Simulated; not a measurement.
**W: geometry relaxation**

The run: geometry relaxation of W (Fmmm, 6 atoms in the cell). Method and program: DFT PBE, scalar-relativistic, plane waves, PAW, no spin polarisation.

The structure derives from an entry of the Crystallography Open Database. It belongs to a series of runs on one base structure; here: film's bulk on the substrate's plane, third vector and atoms relaxed. Figures and captions count atoms from 1; the log counts them from 0 in places.

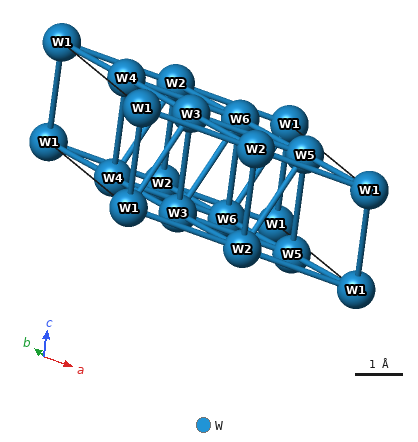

Fig. 1: The input geometry (ball-and-stick view of the cell of the calculation, seen slightly off an axis; atoms are numbered from 1 in the order of the input). An atom can appear more than once, as a periodic image. Near neighbours in the periodic cell (some may lie outside the picture): W has 8 W at 2.73 to 2.77 Å.

**Input file**
```yaml
crystal:
  lattice:
    - [5.469762386, 0.0, 0.0]
    - [0.0, 7.7354121493, 0.0]
    - [-0.9116270643, -1.2892353582, 2.2730232728]
  atoms:
    - { symbol: W, position: [0.0, 0.0, 0.0] }
    - { symbol: W, position: [0.5, 0.0, 0.0] }
    - { symbol: W, position: [0.3333333333, 0.3333333333, 0.0] }
    - { symbol: W, position: [0.1666666667, 0.6666666667, 0.0] }
    - { symbol: W, position: [0.8333333333, 0.3333333333, 0.0] }
    - { symbol: W, position: [0.6666666667, 0.6666666667, 0.0] }
basis:
  ecutwfc: 420
kpoints:
  mp_grid: { grid: [7, 5, 15] }
hamiltonian:
  xc: pbe
scf:
  occupations: { method: gaussian, width: 0.1 }
output:
  forces: true
  stress: true
  eigenvalues: true
relax:
  adjacent_minimum: "off"
  f_tol: 0.01
  max_steps: 50
  cell: { fix: [a, b, gamma], stress_tol: 0.1 }
```

Hardware: 4 threads of Intel Xeon @ 2.50GHz (Skylake/Cascade Lake), 189 GiB of memory available, shared host.

Command:
```bash
dft run input.yaml --threads 4 --pin off --max-ram 10240MiB --backend cpu --events-out ev --progress --plain --runs-dir out
```

**Log**
```
Engine: dft, x86_64-unknown-linux-gnu
Pseudopotentials: kind: paw
Pseudopotential: W, paw, valence charge 14, recommended cutoff 420 eV (normal), W.paw
Functional definition: PBE
  parameter kappa = 0.804
  parameter beta = 0.06672455060314922
  exchange = pbe_x(kappa = kappa, mu = beta*pi^2/3)
  correlation = pbe_c(beta = beta)
Crystal: 6 atoms, lattice volume = 96.174 Å³
Basis set: ecut = 420 eV, 1879 PW (Γ), exchange–correlation on 80×108×40 points (8 copies of the dense FFT grid, shifted against one another)
Bands: 51, of which v1, the nominal top of the filled ones, is band 42 counted from 1 (41 counted from 0)
Symmetry: 12 space group operations
Space group: Fmmm (ITA 69), of the structure as read, at distance tolerance 4.6e-5 Å
k-points: 263 of 525
Non-local potential: W, projectors of the file, l = 0: 3, l = 1: 2, l = 2: 2, l = 3: 1
PAW form: soft (Blöchl's): semilocal exchange-correlation on the pseudo side does not see the compensation charge
PAW one-centre angular grid: W, 590 points (default); XC on 64 Gauss nodes
Initial density: superposition of atomic densities (neutral atoms: chi_scale 0, normalization atom), corrected by the library's trained network
Initial wavefunctions: pseudopotential atomic-orbital guess
Functional: x = pbe(κ = 0.804, μ = 0.2195149727645171), c = pbe(β = 0.06672455060314922)
SCF iter   1: F=—  HF=-62308.921977 eV  |F-HF|=—  |Δ(HF+E_count)|=         —  Δρ=2.00e-3  dr2=1.84e-3  ethr=1.77e-3  ⟨swp⟩=4.4  Hψ=48913  notcnv=0
preconditioner: auto → Kerker (q_TF=auto, 2.667 Å⁻¹)  [metal: Δε(μ)=0.014 eV  Ē_g=5.231 eV  σ=0.100 eV  W_gap=0.08  n_scr=28 (ndim 8)  ℏωp=22.7 eV  f_vac=0.000  D(μ)=2.56/eV (n_scr^D=12)]
SCF iter   2: F=—  HF=-62308.921352 eV  |F-HF|=—  |Δ(HF+E_count)|=   6.25e-4  Δρ=1.17e-3  dr2=6.61e-4  ethr=2.19e-6  ⟨swp⟩=2.0  Hψ=26341  notcnv=0
SCF iter   3: F=—  HF=-62308.921441 eV  |F-HF|=—  |Δ(HF+E_count)|=   8.89e-5  Δρ=1.35e-4  dr2=7.77e-6  ethr=7.86e-7  ⟨swp⟩=2.0  Hψ=21316  notcnv=0
SCF iter   4: F=—  HF=-62308.921397 eV  |F-HF|=—  |Δ(HF+E_count)|=   4.43e-5  Δρ=3.02e-5  dr2=5.48e-7  ethr=9.25e-9  ⟨swp⟩=2.0  Hψ=22378  notcnv=0
iter 5 did not close the SCF: its close was put off for the readings that it lacked (scf_convergence_deferred on its scf_iter line)
SCF iter   5: F=-62308.921397 eV  HF=-62308.921397 eV  |F-HF|=1.46e-9  |Δ(HF+E_count)|=   1.30e-9  Δρ=5.53e-6  dr2=1.76e-8  ethr=6.52e-10  ⟨swp⟩=1.9  Hψ=16012  notcnv=0
SCF iter   6: F=-62308.921397 eV  HF=-62308.921397 eV  |F-HF|=2.18e-11  |Δ(HF+E_count)|=  1.02e-10  Δρ=8.65e-7  dr2=3.24e-10  ethr=2.09e-11  ⟨swp⟩=6.4  Hψ=45923  notcnv=0
SCF 1 converged in 6 iterations: F = -62308.921397 eV  dr2 = 3.24e-10
  greatest PAW one-centre occupation: 1.000 electrons in one spin orbital (limit 2), on the W atom at site 5 (counted from 0), in its partial waves of l = 0
relax step   1: F+E_penalty+E_count = -62308.92139671 eV  Δ(F+E_penalty+E_count) = +0.000e0 eV  max|allowed force component| = 1.279e-25 eV/Å  Δτ_max = 0.0000 Å  P = +2.043 GPa  Ω = 96.174 Å³  fix = [a, b, gamma]  reactions: a +3.404, b +4.085 GPa; gamma -0.272 GPa/rad  (6 SCF iters, dr2 threshold 1.00e-7 eV, accepted)
Crystal: 6 atoms, lattice volume = 95.311 Å³
Basis set: ecut = 420 eV, 1865 PW (Γ), exchange–correlation on 80×108×40 points (8 copies of the dense FFT grid, shifted against one another)
Initial density: handed on by an earlier stage of this run
Initial wavefunctions: those handed on with the density
iter 1 solved again at ethr=1.46e-6 eV; its pass at ethr=3.10e-3 eV (dr2=1.23e-3 eV) is discarded
SCF iter   1: F=—  HF=-62308.917064 eV  |F-HF|=—  |Δ(HF+E_count)|=         —  Δρ=1.42e-3  dr2=1.28e-3  ethr=1.46e-6  ⟨swp⟩=2.5  Hψ=68387  notcnv=0  defer=1
preconditioner: auto → Kerker (q_TF=auto, 2.671 Å⁻¹)  [metal: Δε(μ)=0.003 eV  Ē_g=5.283 eV  σ=0.100 eV  W_gap=0.02  n_scr=28 (ndim 8)  ℏωp=22.8 eV  f_vac=0.000  D(μ)=2.59/eV (n_scr^D=12)]
SCF iter   2: F=—  HF=-62308.916829 eV  |F-HF|=—  |Δ(HF+E_count)|=   2.35e-4  Δρ=8.30e-4  dr2=4.57e-4  ethr=1.46e-6  ⟨swp⟩=1.0  Hψ=13416  notcnv=0
SCF iter   3: F=—  HF=-62308.916697 eV  |F-HF|=—  |Δ(HF+E_count)|=   1.32e-4  Δρ=7.09e-5  dr2=2.07e-6  ethr=5.44e-7  ⟨swp⟩=2.0  Hψ=17689  notcnv=0
SCF iter   4: F=-62308.916698 eV  HF=-62308.916698 eV  |F-HF|=7.81e-9  |Δ(HF+E_count)|=   7.34e-7  Δρ=9.51e-6  dr2=3.55e-8  ethr=7.14e-10  ⟨swp⟩=7.4  Hψ=52482  notcnv=0
the search or the solves at the SCF's close seem to have found levels that the self-consistency loop had missed (the run counts 3). By its estimate they hold under 1e-12 electrons; where the run keeps them, the occupations were computed again with them
SCF 2 converged in 4 iterations: F = -62308.916698 eV  dr2 = 3.55e-8
relax step   2: F+E_penalty+E_count = -62308.91669765 eV  Δ(F+E_penalty+E_count) = +4.699e-3 eV  max|allowed force component| = 1.409e-26 eV/Å  Δτ_max = 0.0000 Å  P = +4.846 GPa  Ω = 95.311 Å³  energy of the carried Pulay correction = +4.039e-4 eV  fix = [a, b, gamma]  (4 SCF iters, dr2 threshold 6.00e-7 eV, rejected (line search))
Crystal: 6 atoms, lattice volume = 95.917 Å³
Basis set: ecut = 420 eV, 1875 PW (Γ), exchange–correlation on 80×108×40 points (8 copies of the dense FFT grid, shifted against one another)
iter 1 solved again at ethr=5.49e-7 eV; its pass at ethr=3.10e-3 eV (dr2=4.62e-4 eV) is discarded
SCF iter   1: F=—  HF=-62308.923081 eV  |F-HF|=—  |Δ(HF+E_count)|=         —  Δρ=9.59e-4  dr2=5.88e-4  ethr=5.49e-7  ⟨swp⟩=2.9  Hψ=68312  notcnv=0
preconditioner: auto → Kerker (q_TF=auto, 2.669 Å⁻¹)  [metal: Δε(μ)=0.001 eV  Ē_g=5.249 eV  σ=0.100 eV  W_gap=0.01  n_scr=28 (ndim 8)  ℏωp=22.7 eV  f_vac=0.000  D(μ)=2.59/eV (n_scr^D=12)]
SCF iter   2: F=—  HF=-62308.922975 eV  |F-HF|=—  |Δ(HF+E_count)|=   1.06e-4  Δρ=5.60e-4  dr2=2.08e-4  ethr=5.49e-7  ⟨swp⟩=1.0  Hψ=13427  notcnv=0
SCF iter   3: F=—  HF=-62308.922916 eV  |F-HF|=—  |Δ(HF+E_count)|=   5.91e-5  Δρ=4.82e-5  dr2=1.08e-6  ethr=2.48e-7  ⟨swp⟩=2.0  Hψ=17531  notcnv=0
SCF iter   4: F=—  HF=-62308.922916 eV  |F-HF|=—  |Δ(HF+E_count)|=   2.08e-7  Δρ=6.53e-6  dr2=1.43e-8  ethr=1.29e-9  ⟨swp⟩=2.6  Hψ=24620  notcnv=0
SCF iter   5: F=—  HF=-62308.922916 eV  |F-HF|=—  |Δ(HF+E_count)|=   4.47e-9  Δρ=8.78e-7  dr2=3.90e-10  ethr=1.70e-11  ⟨swp⟩=1.9  Hψ=18284  notcnv=0
SCF iter   6: F=-62308.922916 eV  HF=-62308.922916 eV  |F-HF|=0.00e0  |Δ(HF+E_count)|=  6.55e-11  Δρ=1.49e-7  dr2=1.42e-11  ethr=1.00e-12  ⟨swp⟩=4.8  Hψ=43572  notcnv=0
SCF 3 converged in 6 iterations: F = -62308.922916 eV  dr2 = 1.42e-11
relax step   3: F+E_penalty+E_count = -62308.92291600 eV  Δ(F+E_penalty+E_count) = -1.519e-3 eV  max|allowed force component| = 2.585e-27 eV/Å  Δτ_max = 0.0000 Å  P = +2.859 GPa  Ω = 95.917 Å³  energy of the carried Pulay correction = +1.200e-4 eV  fix = [a, b, gamma]  reactions: a +3.947, b +4.626 GPa; gamma -0.234 GPa/rad  (6 SCF iters, accepted)
Initial wavefunctions: pseudopotential atomic-orbital guess (no wavefunctions were taken with the density)
iter 1 solved again at ethr=3.91e-9 eV; its pass at ethr=3.10e-3 eV (dr2=3.28e-6 eV) is discarded
SCF iter   1: F=—  HF=-62308.922792 eV  |F-HF|=—  |Δ(HF+E_count)|=         —  Δρ=1.03e-5  dr2=1.38e-8  ethr=3.91e-9  ⟨swp⟩=4.2  Hψ=90765  notcnv=0
preconditioner: auto → Kerker (q_TF=auto, 2.669 Å⁻¹)  [metal: Δε(μ)=0.005 eV  Ē_g=5.249 eV  σ=0.100 eV  W_gap=0.03  n_scr=28 (ndim 8)  ℏωp=22.7 eV  f_vac=0.000  D(μ)=2.59/eV (n_scr^D=12)]
SCF iter   2: F=—  HF=-62308.922792 eV  |F-HF|=—  |Δ(HF+E_count)|=   1.89e-7  Δρ=5.50e-6  dr2=3.85e-9  ethr=1.64e-11  ⟨swp⟩=2.3  Hψ=19038  notcnv=0
SCF iter   3: F=-62308.922792 eV  HF=-62308.922792 eV  |F-HF|=2.18e-11  |Δ(HF+E_count)|=   2.16e-9  Δρ=2.51e-7  dr2=2.04e-11  ethr=1.00e-12  ⟨swp⟩=4.5  Hψ=58927  notcnv=0
SCF 4 converged in 3 iterations: F = -62308.922792 eV  dr2 = 2.04e-11
relax step   4: F+E_penalty+E_count = -62308.92279227 eV  Δ(F+E_penalty+E_count) = +1.237e-4 eV  max|allowed force component| = 1.542e-26 eV/Å  Δτ_max = 0.0000 Å  P = +2.859 GPa  Ω = 95.917 Å³  fix = [a, b, gamma]  reactions: a +3.948, b +4.627 GPa; gamma -0.234 GPa/rad  stress off target by 6.43e-2 GPa on what of the cell is left free  SCF on the basis re-selected at this cell (its energy is not comparable with the rows above)  (3 SCF iters)
```

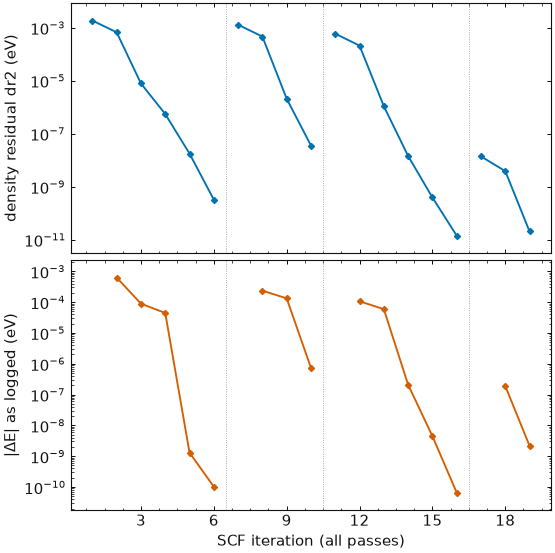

Fig. 2: Convergence of the self-consistent field: density residual dr2 and size of the energy change against the SCF iteration. The dotted lines part the SCF passes of the relaxation: geometry steps, rejected trials and re-solves on a re-selected basis. The passes take 6, 4, 6 and 3 iterations.

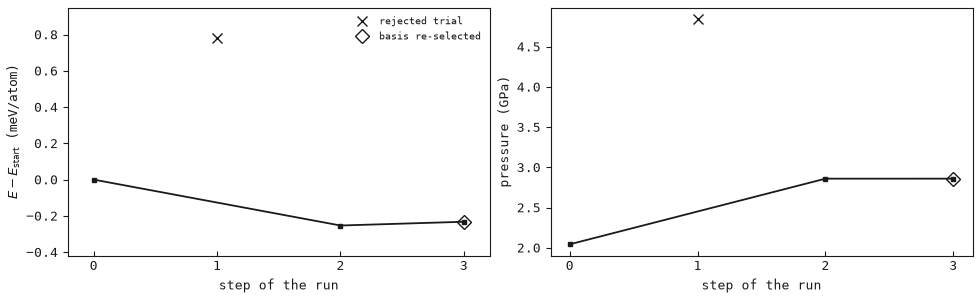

Fig. 3: Progress of the relaxation, step by step (the first geometry is step 0 here and step 1 in the log). Over 2 geometry steps the energy falls by 0.3 meV per atom. All forces vanish by symmetry, so only the cell relaxes. Pressure: 2.04 GPa at the start and 2.86 GPa at the end. The line search rejected the trial step at point 1 (counted from 0) and went back. The atoms keep their places relative to the cell (all moves are under 0.005 Å). A last SCF at the same geometry on a re-selected plane-wave basis shifts the energy by +0.0 meV per atom.

```
basis re-selected at this cell: Δ(F+E_penalty+E_count) = +1.237e-4 eV, ΔP = +0.000 GPa vs the last step (what re-selecting the basis moved, of the pressure what is left beyond the Pulay correction that the steps carried, after the strain that the cell walked since its last selection, with what the two solves' SCF thresholds leave and, on support functions, any second-order correction that the steps lacked; it is no measure of the basis error at this ecutwfc). This SCF's stress stands 6.43e-2 GPa from its target on what of the cell is left free (relax.cell.stress_tol is 1.00e-1 GPa) and its largest allowed force component is 1.54e-26 eV/Å (relax.f_tol is 1.00e-2 eV/Å): within both
SCF converged after 3 iterations
Free energy (F): -62308.922792 eV
Harris-Foulkes:  -62308.922792 eV  (|F-HF|=2.18e-11)
Internal energy: -62308.909859 eV  (E = F + TS)
E sigma→0 (E₀):  -62308.916325 eV
Entropy (-TS):   -0.012934 eV (-2.156 meV/atom)
Fermi energy:    22.434939 eV
--- Per-component energies (eV) ---
  E_band       = -505.847447
  E_kinetic    = 2699.793236
  E_local      = -3626.793227  (includes V_loc(G=0)·N_el)
  E_nonlocal   = 1.827076
  E_hartree    = 1300.957078
  E_xc         = -1601.966102
  E_vxc        = -1433.163511  (∫ρ·V_xc dr)
  E_paw        = -51374.559384  (= ΣΔE_a)
  E_vpaw       = -749.424663  (= ΣTr[D̂ρ^β])
  E_aug_tail   = -0.000354  (compensation charges beyond the density's cutoff)
  E_ewald      = -9708.168182
  E_smearing   = -0.012934  (= −TS)
  E_closure    = 0.000000  (closes the sum)
  Σ components = -62308.922792   (vs F -62308.922792, Δ=0.00e0)
--- Forces (eV/Å), atoms counted from 1 ---
  atom   1  W      0.00000000     0.00000000     0.00000000
  atom   2  W      0.00000000    -0.00000000     0.00000000
  atom   3  W      0.00000000     0.00000000    -0.00000000
  atom   4  W     -0.00000000     0.00000000     0.00000000
  atom   5  W     -0.00000000     0.00000000     0.00000000
  atom   6  W      0.00000000    -0.00000000     0.00000000
  max |Σ_I F_I| component: 1.09e-26 eV/Å
--- Stress (GPa, compression-positive) ---
        3.947734       0.233847      -0.052712
        0.233847       4.626506      -0.042711
       -0.052712      -0.042711       0.003134
  P = ⅓ Tr σ = 2.8591 GPa (28.591 kbar)
--- Band table (eV; the first three rows and the last of 263) ---
  k-point 0: bands = ["-51.7111", "-51.6128", "-51.6128", "-51.5783", "-51.5783", "-51.5742", "-16.6016", "-16.4408", "-16.4408", "-16.2811", "-16.2811", "-15.8011", "-15.8011", "-15.7506", "-15.6385", "-15.6385", "-15.4411", "-15.4411", "-15.3447", "-15.3397", "-15.3327", "-15.3327", "-15.3214", "-15.3026", "12.8245", "16.0451", "16.0451", "16.1992", "17.1071", "17.1071", "18.9850", "19.1598", "19.1598", "19.3254", "19.3254", "20.9105", "20.9105", "20.9584", "20.9584", "21.0780", "21.1081", "21.3544", "23.1526", "24.2808", "24.2808", "24.3466", "24.4125", "24.4125", "24.5789", "24.7062", "25.0798"]
  k-point 1: bands = ["-51.7058", "-51.6225", "-51.6005", "-51.5854", "-51.5703", "-51.5693", "-16.5866", "-16.4892", "-16.3858", "-16.3700", "-16.1781", "-15.8236", "-15.7703", "-15.7506", "-15.6862", "-15.6041", "-15.4810", "-15.4572", "-15.4013", "-15.3782", "-15.3524", "-15.3500", "-15.3379", "-15.3035", "13.0325", "15.9597", "16.3201", "16.3785", "16.9666", "17.4964", "19.0704", "19.1793", "19.1920", "19.4264", "19.5346", "20.2033", "20.4868", "20.9588", "20.9960", "21.0675", "21.1650", "21.5533", "22.2973", "23.6875", "23.9319", "24.0823", "24.4053", "24.4402", "24.6601", "24.7119", "25.1147"]
  k-point 2: bands = ["-51.6910", "-51.6279", "-51.5895", "-51.5878", "-51.5600", "-51.5593", "-16.5438", "-16.5039", "-16.4144", "-16.3518", "-16.1060", "-15.8420", "-15.8258", "-15.7646", "-15.6650", "-15.5764", "-15.5645", "-15.5596", "-15.5187", "-15.4857", "-15.3963", "-15.3852", "-15.3839", "-15.3048", "13.6232", "15.9744", "16.7882", "16.8530", "17.0521", "18.0833", "19.0632", "19.1084", "19.3053", "19.7482", "19.8045", "19.8911", "20.0451", "20.5783", "20.6372", "20.9073", "20.9283", "21.0753", "22.1429", "22.9958", "23.0696", "23.7397", "24.0928", "24.3785", "24.7411", "24.9828", "25.1009"]
  k-point 262: bands = ["-51.6699", "-51.6214", "-51.6127", "-51.6103", "-51.5723", "-51.5679", "-16.3891", "-16.2645", "-16.2102", "-16.1812", "-16.1216", "-16.0937", "-15.8553", "-15.7318", "-15.6601", "-15.6412", "-15.6202", "-15.5596", "-15.4894", "-15.4725", "-15.4262", "-15.3624", "-15.3608", "-15.3461", "14.3592", "15.9753", "16.1814", "16.4949", "17.4007", "18.1315", "19.3440", "19.5154", "19.5834", "19.6609", "19.7923", "20.0912", "20.3828", "20.4724", "20.5237", "20.5745", "20.6413", "20.6561", "22.8123", "22.8562", "23.6364", "23.7065", "23.9591", "24.0568", "24.7600", "25.0449", "25.0669"]
--- Relaxed structure (3 steps of the walk, 2 accepted, 1 SCFs on fresh bases) ---
  F+E_penalty+E_count = -62308.92279227 eV   max|allowed force component| = 1.542e-26 eV/Å   (the final SCF, on the basis selected at the relaxed cell)
  cell:  # Å, volume = 95.9165 Å³
    - [5.469760994698718, -1.775366657689823e-6, -0.0039013035970969705]
    - [-2.5107476055096027e-6, 7.735408945466551, -0.0070403073661082635]
    - [-0.9132476459691006, -1.2913032975445693, 2.268776522916742]
  atoms:
    - { symbol: W, position: [-1.8338795031921614e-37, 0.0, -8.156630584998156e-56] }
    - { symbol: W, position: [0.5000000000000001, -2.710505431213761e-20, 2.168404344971009e-19] }
    - { symbol: W, position: [0.3333333333333333, 0.3333333333333333, 0.0] }
    - { symbol: W, position: [0.16666666666666663, 0.6666666666666667, 0.0] }
    - { symbol: W, position: [0.8333333333333334, 0.3333333333333333, 4.336808689942018e-19] }
    - { symbol: W, position: [0.6666666666666666, 0.6666666666666666, 0.0] }
```

**Trajectory as extended XYZ (Å, eV, eV/Å), 4 frames, from step=1 to step=4**
```
6
Lattice="5.4698 0.0000 0.0000 0.0000 7.7354 0.0000 -0.9116 -1.2892 2.2730" Properties=species:S:1:pos:R:3:forces:R:3 step=1 energy=-62308.92140 pressure_GPa=2.04
W     0.0000    0.0000    0.0000    0.0000   0.0000   0.0000
W     2.7349    0.0000    0.0000    0.0000   0.0000   0.0000
W     1.8233    2.5785    0.0000    0.0000   0.0000   0.0000
W     0.9116    5.1569    0.0000    0.0000   0.0000   0.0000
W     4.5581    2.5785    0.0000    0.0000   0.0000   0.0000
W     3.6465    5.1569    0.0000    0.0000   0.0000   0.0000
6
Lattice="5.4698 -0.0000 -0.0100 -0.0000 7.7354 -0.0151 -0.9158 -1.2937 2.2568" Properties=species:S:1:pos:R:3:forces:R:3 step=2 energy=-62308.91670 pressure_GPa=4.85 accepted=F
W     0.0000    0.0000    0.0000    0.0000   0.0000   0.0000
W     2.7349    0.0000   -0.0050    0.0000   0.0000   0.0000
W     1.8232    2.5785   -0.0083    0.0000   0.0000   0.0000
W     0.9116    5.1569   -0.0117    0.0000   0.0000   0.0000
W     4.5581    2.5785   -0.0133    0.0000   0.0000   0.0000
W     3.6465    5.1569   -0.0167    0.0000   0.0000   0.0000
6
Lattice="5.4698 -0.0000 -0.0039 -0.0000 7.7354 -0.0070 -0.9132 -1.2913 2.2688" Properties=species:S:1:pos:R:3:forces:R:3 step=3 energy=-62308.92292 pressure_GPa=2.86
W     0.0000    0.0000    0.0000    0.0000   0.0000   0.0000
W     2.7349    0.0000   -0.0020    0.0000   0.0000   0.0000
W     1.8233    2.5785   -0.0036    0.0000   0.0000   0.0000
W     0.9116    5.1569   -0.0053    0.0000   0.0000   0.0000
W     4.5581    2.5785   -0.0056    0.0000   0.0000   0.0000
W     3.6465    5.1569   -0.0073    0.0000   0.0000   0.0000
6
Lattice="5.4698 -0.0000 -0.0039 -0.0000 7.7354 -0.0070 -0.9132 -1.2913 2.2688" Properties=species:S:1:pos:R:3:forces:R:3 step=4 energy=-62308.92279 pressure_GPa=2.86
W     0.0000    0.0000    0.0000    0.0000   0.0000   0.0000
W     2.7349    0.0000   -0.0020    0.0000   0.0000   0.0000
W     1.8233    2.5785   -0.0036    0.0000   0.0000   0.0000
W     0.9116    5.1569   -0.0053    0.0000   0.0000   0.0000
W     4.5581    2.5785   -0.0056    0.0000   0.0000   0.0000
W     3.6465    5.1569   -0.0073    0.0000   0.0000   0.0000
```

**Results in brief**

- outcome: converged
- space group (tolerance 0.01 Å): Fmmm (69)
- electrons treated: 84
- free energy: −62308.9228 eV
- Fermi energy: 22.435 eV
- gap on the k-point mesh: none (metallic)
- pressure: 2.86 GPa
- final volume: 95.92 Å³
- largest force (length of the vector) at the end: under 0.001 eV/Å
- final cell: a = 5.470 Å, b = 7.735 Å, c = 2.766 Å, α = 117.88°, β = 109.32°, γ = 90.00°
- wall time: 3.2 min (CPU time 7.4 min)
- peak memory: 1.1 GiB

**Notes**

Spin–orbit coupling is left out, which matters for W.
